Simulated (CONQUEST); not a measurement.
## A series of single points on ScB2

System: ScB2 (6 atoms in the cell).
Method: Kohn-Sham DFT of a periodic cell, PBEsol, PseudoDojo NC PBEsol, no spin polarisation (CONQUEST 1.3).

The 7 runs differ only in the geometry, by an even scaling of the cell at fixed fractional positions. The structure derives from an entry of the Crystallography Open Database.

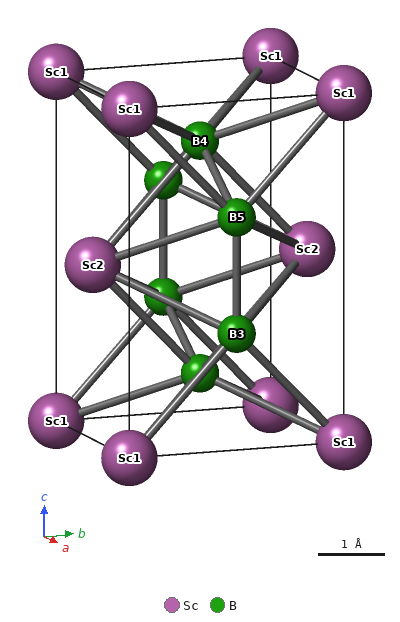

Figure 1. The structure of run 4 (ball-and-stick view of the cell of the calculation, seen slightly off an axis; atoms are numbered from 1 in the order of the input).

## Input of run 4
```
IO.Title ScB2
IO.Coordinates coords.dat
IO.FractionalAtomicCoords T
IO.Iprint 2
IO.Iprint_init 1
General.NumberOfSpecies 2
General.PseudopotentialType hamann
AtomMove.TypeOfRun static
AtomMove.FullStress T
Grid.PointsAlongX 36
Grid.PointsAlongY 40
Grid.PointsAlongZ 60
DM.SolutionMethod diagon
Diag.MPMesh T
Diag.GammaCentred T
Diag.MPMeshX 8
Diag.MPMeshY 8
Diag.MPMeshZ 5
Diag.kT 0.00183747
minE.SCTolerance 1e-6
SC.MaxIters 100
IO.AtomChargeOutput T
%block ChemicalSpeciesLabel
1 44.960 Sc
2 10.810 B
%endblock
```

Command:
```bash
OMP_NUM_THREADS=1 Conquest
```

Lattice vectors (Å) and fractional positions of run 4:
```
   3.150000    0.000000    0.000000
   0.000000    3.520000    0.000000
   0.000000    0.000000    5.455960
Sc  0.000000  0.000000  0.000000
Sc  0.500000  0.000000  0.500000
B   0.000000  0.500000  0.333333
B   0.500000  0.500000  0.833333
B   0.000000  0.500000  0.666667
B   0.500000  0.500000  0.166667
```

Run 2 has the same physical settings and fractional positions; its lattice vectors (Å) are:
```
   3.107427    0.000000    0.000000
   0.000000    3.472427    0.000000
   0.000000    0.000000    5.382222
```

## Results, with one run withheld

```csv
run,volume per atom (Å³),"free energy per atom, from the lowest run given (meV)",pressure (GPa)
1,9.478,11.67,9.39
2,9.679,?,?
3,9.881,0.00,0.07
4,10.083,2.34,−3.70
5,10.284,9.38,−7.24
6,10.486,20.55,−10.58
7,10.688,35.64,−13.39
```

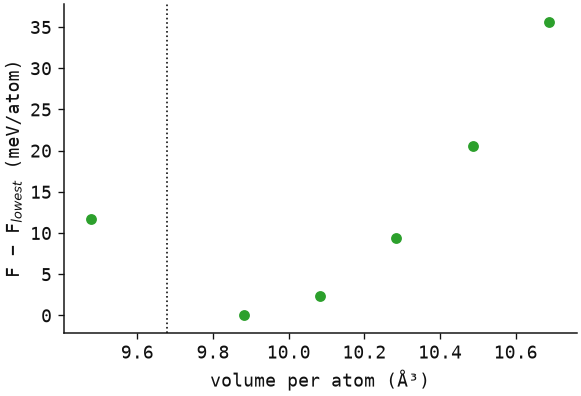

Figure 2. Free energy per atom of the runs given; the dotted line marks run 2.

What should run 2 give?

A cubic polynomial in V^(−2/3) (the Birch–Murnaghan form), fitted to the 6 runs given, misses them by at most 0.04 meV per atom. With x = V^(−2/3) − 0.21350 Å⁻², it reads F = 3.7816 − 2119.6 x + 2.9653e+05 x² + 2.5916e+05 x³ (meV per atom). At run 2 it gives 2.93 meV per atom, and the run itself gives 2.89. The slope of the fit gives a pressure −dF/dV of 4.56 GPa there, and the run prints 4.69 GPa. The two needn't agree exactly: the fit is approximate, and the printed stress is taken on a finite basis. The fit has its minimum at 9.889 Å³ per atom, where V d²F/dV² gives 203 GPa. Cell shape and fractional positions are held, so this is the stiffness under even scaling; the relaxed bulk modulus wasn't computed.

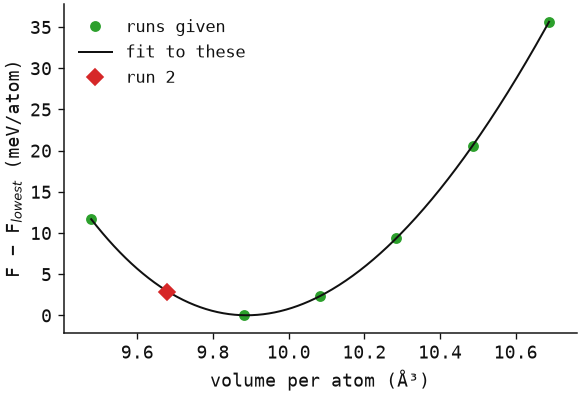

Figure 3. The fit and the withheld run.

## Some lines of the output (run 2)
```
[...]
          DFT Total Energy                 :      -108.508650085674063 Ha
          Free Energy (E-TS)               :      -108.561003571302436 Ha
          DFT Total Energy                 :      -108.558691289707951 Ha
          Free Energy (E-TS)               :      -108.560519711837642 Ha
          DFT Total Energy                 :      -108.559419300875760 Ha
          Free Energy (E-TS)               :      -108.560346230541683 Ha
          DFT Total Energy                 :      -108.559793130401530 Ha
          Free Energy (E-TS)               :      -108.560342326949367 Ha
          DFT Total Energy                 :      -108.559803880374318 Ha
          Free Energy (E-TS)               :      -108.560342833419867 Ha
          DFT Total Energy                 :      -108.559804813231437 Ha
      | Free Energy as E-TS      =      -108.560342833419867 Ha
      |* DFT total energy        =      -108.559804813231437 Ha
    force: Average pressure:      4.69336296 GPa
```

Notes: With a small basis of atomic orbitals these values can differ much from converged plane-wave results.

Timing: 7 timed runs behind this (PBEsol equation of state) took 3.3 to 3.7 min of wall time each (median 3.4 min), on one thread of Intel Xeon Platinum 8488C (Sapphire Rapids). The hosts were shared with other jobs, which can slow a run.
